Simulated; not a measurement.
**C₂H₇OSc: a spread of methods and bases**

How do the results and run time of C₂H₇OSc respond when the settings are drawn wide?

Computed with an electronic-structure code, Gaussian basis. Level: the settings change from run to run.

### Step 1. The molecule

An earlier PBE0-D4 in a triple-zeta def2 set relaxation fixed the geometry.

11 atoms, charge 0, spin multiplicity 1.

Atoms are counted from 1 here; the program's logs count them from 0.

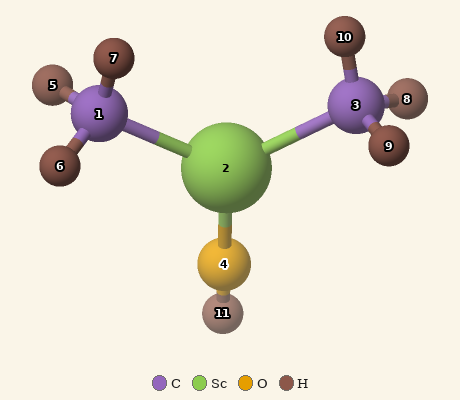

The structure; carbon purple, scandium green, oxygen amber, hydrogen brown; atoms are numbered from 1 in the order of the file.

### Step 2. r2SCAN0/def2-mTZVP

Set apart from the defaults: atoms shaken by 0.15 Å, density fitting with def2-universal-jkfit.

Input file in.yaml:

```yaml
crystal:
  periodic: [false, false, false]
  atoms:
    - {symbol: C, position_ang: [-1.158765, 1.560134, 0.327151]}
    - {symbol: Sc, position_ang: [-0.450950, -0.376731, 0.059579]}
    - {symbol: C, position_ang: [1.972902, -0.727280, -0.032372]}
    - {symbol: O, position_ang: [-1.516792, -1.969799, -0.840128]}
    - {symbol: H, position_ang: [-1.652086, 2.028041, -0.603564]}
    - {symbol: H, position_ang: [-1.649996, 1.556482, 1.398741]}
    - {symbol: H, position_ang: [-0.471892, 2.127100, 0.905511]}
    - {symbol: H, position_ang: [2.099177, -1.694869, -0.897419]}
    - {symbol: H, position_ang: [2.203989, -1.503813, 0.639013]}
    - {symbol: H, position_ang: [2.141075, 0.330113, -0.132895]}
    - {symbol: H, position_ang: [-2.255276, -2.557817, -0.827975]}
basis:
  gaussian: {orbitals: def2-mTZVP, fitting: {mean_field: def2-universal-jkfit}}
hamiltonian: {xc: {name: r2SCAN0}}
```

The run is started by

```console
dft run in.yaml --threads 4 --pin off --events-out ev --progress --plain --max-ram 10444MiB
```

Standard output:

```text
Functional definition: r2SCAN0
  name "r2SCAN0"
  cite "Bursch, Neugebauer, Ehlert & Grimme, J. Chem. Phys. 156, 134105 (2022) doi:10.1063/5.0086040"
  cite "Furness, Kaplan, Ning, Perdew & Sun, J. Phys. Chem. Lett. 11, 8208 (2020) doi:10.1021/acs.jpclett.0c02405"
  cite "Furness, Kaplan, Ning, Perdew & Sun, J. Phys. Chem. Lett. 11, 9248 (2020) doi:10.1021/acs.jpclett.0c03077"
  parent r2scan
  parameter a = 0.25
  parameter k0 = 0.174
  parameter k1 = 0.065
  parameter a1 = 4.9479
  exchange = (1 - a)*r2scan_x(k0 = k0, k1 = k1, a1 = a1) + a*exact_x
  correlation = r2scan_c
617 factors; integrals over basis functions are off by at most 8.8e-1 eV
mean field evaluation 1: about -24911.2674 eV, gradient 9.3e1 eV
mean field evaluation 2: about -24616.7210 eV, gradient 3.9e2 eV
mean field evaluation 4: about -24929.2387 eV, gradient 1.6e1 eV
mean field evaluation 8: about -24929.8609 eV, gradient 2.9e-1 eV
mean field evaluation 16: about -24929.8648 eV, gradient 2.1e-4 eV
mean field -24929.86476087 eV, -916.1556318929 hartree, gradient 6.4e-5 eV, S^2 0.000000; 0 other end points of the search recorded, 0 dependent functions left out
reference -24929.86477254 eV, -916.1556323216 hartree; 24, 24 occupied and 92, 92 virtual orbitals, 617 factors
Total energy: -24929.86477254 eV, -916.1556323216 hartree
```

Run time: 2.7 s. Hardware: 4 threads of Arm Neoverse V1, shared host.

### Step 3. B97M-V/aug-cc-pVDZ

Set apart from the defaults: unrestricted orbitals, the search for lower states set to off.

Input file in.yaml:

```yaml
crystal:
  periodic: [false, false, false]
  atoms:
    - {symbol: C, position_ang: [-1.099326, 1.578658, 0.435170]}
    - {symbol: Sc, position_ang: [-0.318921, -0.383180, -0.167620]}
    - {symbol: C, position_ang: [1.855738, -0.676072, -0.082927]}
    - {symbol: O, position_ang: [-1.460188, -1.749951, -0.703660]}
    - {symbol: H, position_ang: [-1.643441, 2.087262, -0.372033]}
    - {symbol: H, position_ang: [-1.801364, 1.515469, 1.277382]}
    - {symbol: H, position_ang: [-0.287309, 2.250308, 0.745089]}
    - {symbol: H, position_ang: [2.260404, -1.286110, -0.899721]}
    - {symbol: H, position_ang: [2.157177, -1.175917, 0.848887]}
    - {symbol: H, position_ang: [2.384442, 0.286852, -0.101214]}
    - {symbol: H, position_ang: [-2.047232, -2.447308, -0.979354]}
basis:
  gaussian: {orbitals: aug-cc-pVDZ}
magnetization: {spin_polarized: true, initial_magnetization: 0}
hamiltonian: {xc: {name: B97M-V}}
scf: {lower_state_search: off}
```

The command is unchanged.

Standard output (excerpt; [...] marks lines left out):

```text
Functional definition: B97M-V
  name "B97M-V"
  cite "Mardirossian & Head-Gordon, J. Chem. Phys. 142, 074111 (2015) doi:10.1063/1.4907719"
  cite "Becke, J. Chem. Phys. 107, 8554 (1997) doi:10.1063/1.475007"
  cite "Vydrov & Van Voorhis, J. Chem. Phys. 133, 244103 (2010) doi:10.1063/1.3521275"
  # Of w^i u^j: cxij and so on, Table III.
[...]
  gx(w, u) = cx00 + cx01*u + cx02*u^2 + (cx10 + cx11*u)*w
  gss(w, u) = css00 + css02*u^2 + css10*w + (css32*w^3 + css42*w^4)*u^2
  gos(w, u) = cos00 + cos01*u + cos03*u^3 + cos10*w + cos32*w^3*u^2
[...]
      + integral(e_c_pw_mod_opposite_spin*gos(b97_w_opposite, b97_u_opposite)) + vv10(b, c)
[...]
1598 factors; their error is unknown
[...]
mean field -24931.58580463 eV, -916.2188790842 hartree, gradient 4.7e-6 eV, S^2 0.000000; 0 other end points of the search recorded, 0 dependent functions left out
reference -24931.58593832 eV, -916.2188839972 hartree; 24, 24 occupied and 167, 167 virtual orbitals, 1598 factors
Total energy: -24931.58593832 eV, -916.2188839972 hartree
Checks for a lower state left out: stability, starts, cluster_reference, orbital_swaps, neighbouring_geometries, increment
```

Wall time 13 s (4 threads of Arm Neoverse V1, shared host); peak memory 0.35 GiB.

⟨S²⟩ 0.000.

### Step 4. wPBEh/def2-SVPD

Set apart from the defaults: atoms shaken by 0.15 Å.

Input file in.yaml:

```yaml
crystal:
  periodic: [false, false, false]
  atoms:
    - {symbol: C, position_ang: [-1.280100, 1.237068, 0.313091]}
    - {symbol: Sc, position_ang: [-0.322833, -0.314111, 0.140419]}
    - {symbol: C, position_ang: [1.717153, -0.634210, -0.164445]}
    - {symbol: O, position_ang: [-1.536353, -1.765900, -0.804966]}
    - {symbol: H, position_ang: [-1.647143, 2.168846, -0.245036]}
    - {symbol: H, position_ang: [-1.753572, 1.801847, 1.463205]}
    - {symbol: H, position_ang: [-0.272765, 2.495462, 0.599523]}
    - {symbol: H, position_ang: [2.041691, -1.186200, -0.738570]}
    - {symbol: H, position_ang: [2.040230, -1.064722, 0.813525]}
    - {symbol: H, position_ang: [2.165552, 0.283637, -0.010026]}
    - {symbol: H, position_ang: [-1.986804, -2.408180, -1.031746]}
basis:
  gaussian: {orbitals: def2-SVPD}
hamiltonian: {xc: {name: wPBEh}}
output: {forces: true}
```

The command is unchanged.

Standard output (excerpt; [...] marks lines left out):

```text
Functional definition: wPBEh
  name "wPBEh"
  cite "Heyd, Scuseria & Ernzerhof, J. Chem. Phys. 118, 8207 (2003) doi:10.1063/1.1564060"
  cite "Krukau, Vydrov, Izmaylov & Scuseria, J. Chem. Phys. 125, 224106 (2006) doi:10.1063/1.2404663"
  cite "Heyd & Scuseria, J. Chem. Phys. 120, 7274 (2004) doi:10.1063/1.1668634"
  cite "Ernzerhof & Perdew, J. Chem. Phys. 109, 3313 (1998) doi:10.1063/1.476928"
  cite "Perdew, Burke & Ernzerhof, Phys. Rev. Lett. 77, 3865 (1996) doi:10.1103/PhysRevLett.77.3865"
  parent pbe
[...]
1550 factors; integrals over basis functions are off by at most 1.3e-3 eV
196 factors; integrals over basis functions are off by at most 4.2e-7 eV
[...]
mean field -24914.50452692 eV, -915.5911537066 hartree, gradient 3.2e-5 eV, S^2 0.000000; 0 other end points of the search recorded, 0 dependent functions left out
[...]
Atom 1 at    -0.322833    -0.314111     0.140419 Å, force     0.278976    -8.902027    -2.038733 eV/Å
Atom 2 at     1.717153    -0.634210    -0.164445 Å, force    -6.144512     8.375683    11.982813 eV/Å
Atom 3 at    -1.536353    -1.765900    -0.804966 Å, force     8.775776    12.084373     5.025571 eV/Å
Atom 4 at    -1.647143     2.168846    -0.245036 Å, force    -0.514873    -1.579375    -0.362663 eV/Å
Atom 5 at    -1.753572     1.801847     1.463205 Å, force     0.970227    -2.434752    -2.893358 eV/Å
Atom 6 at    -0.272765     2.495462     0.599523 Å, force    -1.145615    -3.222557    -0.545126 eV/Å
Atom 7 at     2.041691    -1.186200    -0.738570 Å, force     6.387915   -10.086462   -11.624598 eV/Å
Atom 8 at     2.040230    -1.064722     0.813525 Å, force    -0.488674    -0.343610     0.190783 eV/Å
Atom 9 at     2.165552     0.283637    -0.010026 Å, force     1.593577     2.534602    -0.587399 eV/Å
Atom 10 at    -1.986804    -2.408180    -1.031746 Å, force    -7.046213   -10.032752    -3.570021 eV/Å
Dipole moment:     0.077924     0.303313     0.553956 e Å
```

Wall time 3.6 s (4 threads of Arm Neoverse V1, shared host); peak memory 0.43 GiB.

Largest force 16.664 eV/Å, dipole 3.06 D.

### Step 5. wB97X-V/def2-mTZVP

Options: charge +1, multiplicity 2, coordinates scaled by 1.25, high accuracy.

Input file in.yaml:

```yaml
crystal:
  periodic: [false, false, false]
  atoms:
    - {symbol: C, position_ang: [-1.374157, 1.973322, 0.543963]}
    - {symbol: Sc, position_ang: [-0.398651, -0.478976, -0.209525]}
    - {symbol: C, position_ang: [2.319673, -0.845090, -0.103659]}
    - {symbol: O, position_ang: [-1.825235, -2.187438, -0.879575]}
    - {symbol: H, position_ang: [-2.054302, 2.609077, -0.465042]}
    - {symbol: H, position_ang: [-2.251704, 1.894337, 1.596727]}
    - {symbol: H, position_ang: [-0.359136, 2.812885, 0.931362]}
    - {symbol: H, position_ang: [2.825505, -1.607638, -1.124651]}
    - {symbol: H, position_ang: [2.696471, -1.469896, 1.061109]}
    - {symbol: H, position_ang: [2.980552, 0.358566, -0.126518]}
    - {symbol: H, position_ang: [-2.559040, -3.059135, -1.224192]}
basis:
  gaussian: {orbitals: def2-mTZVP}
total_charge: 1
magnetization: {spin_polarized: true, initial_magnetization: 1}
hamiltonian: {xc: {name: wB97X-V}}
accuracy: high
```

Same command.

Standard output (excerpt; [...] marks lines left out):

```text
Functional definition: wB97X-V
  name "wB97X-V"
  cite "Mardirossian & Head-Gordon, Phys. Chem. Chem. Phys. 16, 9904 (2014) doi:10.1039/C3CP54374A"
  cite "Becke, J. Chem. Phys. 107, 8554 (1997) doi:10.1063/1.475007"
  cite "Vydrov & Van Voorhis, J. Chem. Phys. 133, 244103 (2010) doi:10.1063/1.3521275"
[...]
      + integral(e_c_pw_opposite_spin*poly(b97_u_opposite, cos0, cos1)) + vv10(b, c)
2574 factors; integrals over basis functions are off by at most 2.7e-8 eV
558 factors; integrals over basis functions are off by at most 2.4e-9 eV
[...]
mean field -24915.46889871 eV, -915.6265937161 hartree, gradient 9.8e-8 eV, S^2 1.022884; 8 other end points of the search recorded, 0 dependent functions left out
reference -24915.46889845 eV, -915.6265937067 hartree; 24, 23 occupied and 92, 93 virtual orbitals, 2574 factors
Total energy: -24915.46889845 eV, -915.6265937067 hartree
```

It took 2.9 min on 4 threads of Arm Neoverse V1, shared host; peak memory 1.3 GiB.

⟨S²⟩ 1.023. The spin excess of 0.27 shows a contaminated determinant.

### Step 6. LC-wPBE/def2-SVP

Set apart from the defaults: multiplicity 3, restricted open-shell orbitals, a point charge of 2.00 e beside it, high accuracy.

Input file in.yaml:

```yaml
crystal:
  periodic: [false, false, false]
  atoms:
    - {symbol: C, position_ang: [-1.099326, 1.578658, 0.435170]}
    - {symbol: Sc, position_ang: [-0.318921, -0.383180, -0.167620]}
    - {symbol: C, position_ang: [1.855738, -0.676072, -0.082927]}
    - {symbol: O, position_ang: [-1.460188, -1.749951, -0.703660]}
    - {symbol: H, position_ang: [-1.643441, 2.087262, -0.372033]}
    - {symbol: H, position_ang: [-1.801364, 1.515469, 1.277382]}
    - {symbol: H, position_ang: [-0.287309, 2.250308, 0.745089]}
    - {symbol: H, position_ang: [2.260404, -1.286110, -0.899721]}
    - {symbol: H, position_ang: [2.157177, -1.175917, 0.848887]}
    - {symbol: H, position_ang: [2.384442, 0.286852, -0.101214]}
    - {symbol: H, position_ang: [-2.047232, -2.447308, -0.979354]}
basis:
  gaussian: {orbitals: def2-SVP, point_charges: [{charge: 2.00, position_ang: [5.350, 0.884, 0.407]}]}
magnetization: {spin_polarized: false, initial_magnetization: 2}
hamiltonian: {xc: {name: LC-wPBE}}
accuracy: high
output: {forces: true}
```

Same command.

Standard output (excerpt; [...] marks lines left out):

```text
Functional definition: LC-wPBE
  name "LC-wPBE"
  cite "Vydrov & Scuseria, J. Chem. Phys. 125, 234109 (2006) doi:10.1063/1.2409292"
  cite "Heyd & Scuseria, J. Chem. Phys. 120, 7274 (2004) doi:10.1063/1.1668634"
  cite "Ernzerhof & Perdew, J. Chem. Phys. 109, 3313 (1998) doi:10.1063/1.476928"
  cite "Perdew, Burke & Ernzerhof, Phys. Rev. Lett. 77, 3865 (1996) doi:10.1103/PhysRevLett.77.3865"
  parent pbe
[...]
2610 factors; integrals over basis functions are off by at most 2.0e-8 eV
668 factors; integrals over basis functions are off by at most 2.2e-9 eV
[...]
mean field -24921.11320978 eV, -915.8340183223 hartree, gradient 7.1e-8 eV, S^2 2.000000; 7 other end points of the search recorded, 0 dependent functions left out
[...]
reference -24921.11320978 eV, -915.8340183223 hartree; 25, 23 occupied and 83, 85 virtual orbitals, 2610 factors
[...]
Atom 1 at    -0.318921    -0.383180    -0.167620 Å, force    -0.872309    -2.264703    -0.830218 eV/Å
Atom 2 at     1.855738    -0.676072    -0.082927 Å, force     1.603005    -0.192609     0.269369 eV/Å
Atom 3 at    -1.460188    -1.749951    -0.703660 Å, force     0.617368     0.816320     0.312595 eV/Å
Atom 4 at    -1.643441     2.087262    -0.372033 Å, force     0.133211    -0.826417    -0.854053 eV/Å
Atom 5 at    -1.801364     1.515469     1.277382 Å, force     0.041594    -1.178111     0.172972 eV/Å
Atom 6 at    -0.287309     2.250308     0.745089 Å, force     0.748888    -0.699313    -0.162724 eV/Å
Atom 7 at     2.260404    -1.286110    -0.899721 Å, force    -0.103445    -0.112702    -0.329788 eV/Å
Atom 8 at     2.157177    -1.175917     0.848887 Å, force    -0.115385    -0.170874     0.328626 eV/Å
Atom 9 at     2.384442     0.286852    -0.101214 Å, force     0.702725     0.860172    -0.000456 eV/Å
Atom 10 at    -2.047232    -2.447308    -0.979354 Å, force    -0.224907    -0.313126    -0.119202 eV/Å
Dipole moment:    -1.424275     0.694270     0.191989 e Å
```

Run time: 21 s. Hardware: 4 threads of Arm Neoverse V1, shared host; peak memory 0.59 GiB.

Largest force 5.004 eV/Å, dipole 7.67 D.

### Step 7. PBEsol/pcseg-2

Set apart from the defaults: unrestricted orbitals.

in.yaml: that of step 6 with these lines changed.

```diff
@@ -15,6 +15,5 @@
 basis:
-  gaussian: {orbitals: def2-SVP, point_charges: [{charge: 2.00, position_ang: [5.350, 0.884, 0.407]}]}
-magnetization: {spin_polarized: false, initial_magnetization: 2}
-hamiltonian: {xc: {name: LC-wPBE}}
-accuracy: high
+  gaussian: {orbitals: pcseg-2}
+magnetization: {spin_polarized: true, initial_magnetization: 0}
+hamiltonian: {xc: {name: PBEsol}}
 output: {forces: true}
```

Launched as before.

Standard output (excerpt; [...] marks lines left out):

```text
Functional definition: PBEsol
  name "PBEsol"
  cite "Perdew et al., Phys. Rev. Lett. 100, 136406 (2008) doi:10.1103/PhysRevLett.100.136406"
  cite "Perdew, Burke & Ernzerhof, Phys. Rev. Lett. 77, 3865 (1996) doi:10.1103/PhysRevLett.77.3865"
  parent pbesol
[...]
1263 factors; their error is unknown
[...]
mean field -24886.17447130 eV, -914.5500433652 hartree, gradient 2.1e-5 eV, S^2 0.000000; 0 other end points of the search recorded, 0 dependent functions left out
[...]
reference -24886.17452806 eV, -914.5500454512 hartree; 24, 24 occupied and 220, 220 virtual orbitals, 1263 factors
Total energy: -24886.17452806 eV, -914.5500454512 hartree
Atom 0 at    -1.099326     1.578658     0.435170 Å, force     0.108984    -0.323098    -0.101709 eV/Å
Atom 1 at    -0.318921    -0.383180    -0.167620 Å, force     0.032345     0.042627     0.017365 eV/Å
Atom 2 at     1.855738    -0.676072    -0.082927 Å, force    -0.351586     0.026708    -0.033820 eV/Å
Atom 3 at    -1.460188    -1.749951    -0.703660 Å, force     0.413195     0.490267     0.195243 eV/Å
Atom 4 at    -1.643441     2.087262    -0.372033 Å, force    -0.149372     0.123471    -0.218065 eV/Å
Atom 5 at    -1.801364     1.515469     1.277382 Å, force    -0.191551    -0.028085     0.218059 eV/Å
Atom 6 at    -0.287309     2.250308     0.745089 Å, force     0.234654     0.158528     0.077317 eV/Å
Atom 7 at     2.260404    -1.286110    -0.899721 Å, force     0.098637    -0.169101    -0.218021 eV/Å
Atom 8 at     2.157177    -1.175917     0.848887 Å, force     0.066362    -0.138908     0.245120 eV/Å
Atom 9 at     2.384442     0.286852    -0.101214 Å, force     0.116979     0.267762    -0.003737 eV/Å
Atom 10 at    -2.047232    -2.447308    -0.979354 Å, force    -0.378648    -0.450171    -0.177750 eV/Å
Dipole moment:    -0.207415    -0.244478    -0.103614 e Å
```

It took 4.6 s on 4 threads of Arm Neoverse V1, shared host; peak memory 0.34 GiB.

Largest force 0.670 eV/Å, dipole 1.62 D, ⟨S²⟩ 0.000.

### Step 8. HF/def2-SVP

Set apart from the defaults: the search for lower states set to light.

in.yaml: that of step 7 with these lines changed.

```diff
@@ -15,5 +15,5 @@
 basis:
-  gaussian: {orbitals: pcseg-2}
-magnetization: {spin_polarized: true, initial_magnetization: 0}
-hamiltonian: {xc: {name: PBEsol}}
+  gaussian: {orbitals: def2-SVP}
+hamiltonian: {xc: {name: HF}}
+scf: {lower_state_search: light}
 output: {forces: true}
```

Launched as before.

Standard output (excerpt; [...] marks lines left out):

```text
Functional definition: HF
  name "HF"
  cite "Fock, Z. Phys. 61, 126 (1930) doi:10.1007/BF01340294"
  parent pbe
[...]
1137 factors; integrals over basis functions are off by at most 1.1e-3 eV
[...]
mean field -24878.61997095 eV, -914.2724205981 hartree, gradient 6.1e-5 eV, S^2 0.000000; 0 other end points of the search recorded, 0 dependent functions left out
[...]
reference -24878.61997095 eV, -914.2724205981 hartree; 24, 24 occupied and 84, 84 virtual orbitals, 1137 factors
Total energy: -24878.61997095 eV, -914.2724205981 hartree
Atom 0 at    -1.099326     1.578658     0.435170 Å, force    -0.183732     0.509790     0.158472 eV/Å
Atom 1 at    -0.318921    -0.383180    -0.167620 Å, force    -0.324320    -0.393431    -0.162014 eV/Å
Atom 2 at     1.855738    -0.676072    -0.082927 Å, force     0.557093    -0.052053     0.032104 eV/Å
Atom 3 at    -1.460188    -1.749951    -0.703660 Å, force    -0.549661    -0.650085    -0.258613 eV/Å
Atom 4 at    -1.643441     2.087262    -0.372033 Å, force    -0.000466     0.017095    -0.005802 eV/Å
Atom 5 at    -1.801364     1.515469     1.277382 Å, force    -0.003235     0.011667     0.014788 eV/Å
Atom 6 at    -0.287309     2.250308     0.745089 Å, force    -0.024755     0.024266     0.006944 eV/Å
Atom 7 at     2.260404    -1.286110    -0.899721 Å, force     0.016028    -0.000419    -0.010668 eV/Å
Atom 8 at     2.157177    -1.175917     0.848887 Å, force     0.016274    -0.001730     0.007134 eV/Å
Atom 9 at     2.384442     0.286852    -0.101214 Å, force     0.029534    -0.017768    -0.002223 eV/Å
Atom 10 at    -2.047232    -2.447308    -0.979354 Å, force     0.467240     0.552668     0.219877 eV/Å
Dipole moment:    -0.232056    -0.273383    -0.117400 e Å
```

Wall time 0.8 s (4 threads of Arm Neoverse V1, shared host).

Largest force 0.890 eV/Å, dipole 1.81 D.

### Step 9. BCCD(T)/6-31G

Set apart from the defaults: high accuracy.

in.yaml: that of step 8 with these lines changed.

```diff
@@ -15,5 +15,5 @@
 basis:
-  gaussian: {orbitals: def2-SVP}
+  gaussian: {orbitals: 6-31G}
 hamiltonian: {xc: {name: HF}}
-scf: {lower_state_search: light}
-output: {forces: true}
+correlation: {method: bccd_t}
+accuracy: high
```

Launched as before.

Standard output (excerpt; [...] marks lines left out):

```text
Functional definition: HF
  name "HF"
  cite "Fock, Z. Phys. 61, 126 (1930) doi:10.1007/BF01340294"
  parent pbe
[...]
1814 factors; integrals over basis functions are off by at most 4.2e-9 eV
[...]
mean field -24881.99495521 eV, -914.3964489822 hartree, gradient 2.4e-8 eV, S^2 0.000000; 0 other end points of the search recorded, 0 dependent functions left out
8 core orbitals not correlated: weight in the atoms' cores, before any rotation towards them, 1.000 or more for the frozen orbitals, at most 0.000 for the correlated occupied ones
reference -24881.99495521 eV, -914.3964489822 hartree; 16, 16 occupied and 46, 46 virtual orbitals, 1814 factors
second order -13.67215539 eV of doubles, -0.00000000 eV of singles
cycle   1  -14.37937525 eV  change   -7.1e-1 eV  update   1.1e-1
[...]
cycle  22  -14.91598281 eV  change    2.1e-9 eV  update   2.2e-9
perturbative correction -0.37126424 eV, -0.0136437092 hartree
Total energy: -24897.28220226 eV, -914.9582449490 hartree
```

Run time: 6 s. Hardware: 4 threads of Arm Neoverse V1, shared host; peak memory 0.45 GiB.

### Step 10. All runs side by side

| level | charge | multiplicity | geometry | functions | energy (eV) | time |
| --- | --- | --- | --- | --- | --- | --- |
| r2SCAN0/def2-mTZVP | 0 | 1 | shaken | 116 | -24929.865 | 2.7 s |
| B97M-V/aug-cc-pVDZ | 0 | 1 | relaxed | 191 | -24931.586 | 13 s |
| wPBEh/def2-SVPD | 0 | 1 | shaken | 153 | -24914.505 | 3.6 s |
| wB97X-V/def2-mTZVP | 1 | 2 | scaled | 116 | -24915.469 | 2.9 min |
| LC-wPBE/def2-SVP | 0 | 3 | relaxed, point charge | 108 | -24921.113 | 21 s |
| PBEsol/pcseg-2 | 0 | 1 | relaxed | 244 | -24886.175 | 4.6 s |
| HF/def2-SVP | 0 | 1 | relaxed | 108 | -24878.620 | 0.8 s |
| BCCD(T)/6-31G | 0 | 1 | relaxed | 70 | -24897.282 | 6 s |

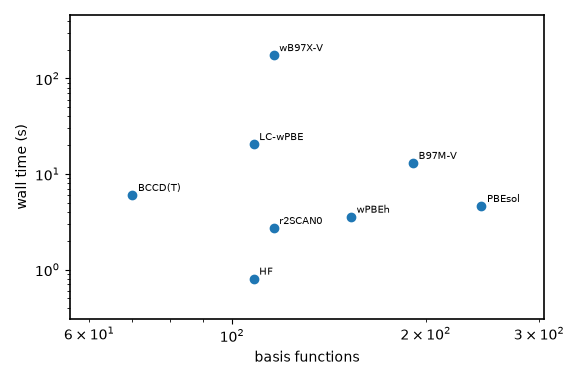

Wall time against the number of basis functions (shared host).

### Step 11. Summary of results

```
                                         quantity                        value
                                             runs                            8
                                         quickest           HF/def2-SVP, 0.8 s
                                          slowest  wB97X-V/def2-mTZVP, 2.9 min
spread of total energies, same state and geometry                      53.0 eV
                  dipole, same state and geometry               1.62 to 1.81 D
```

Run time spans a factor of 219, from HF/def2-SVP to wB97X-V/def2-mTZVP. The jobs differ in tasks and options as well as level. Total energies at one charge and spin differ by 53 eV between levels, so only differences within one level mean anything. At the PBE0-D4/def2-TZVP geometry and in the same state, the sound runs without point charges leave forces up to 0.89 eV/Å (HF/def2-SVP), against 16.7 eV/Å where the atoms were moved.
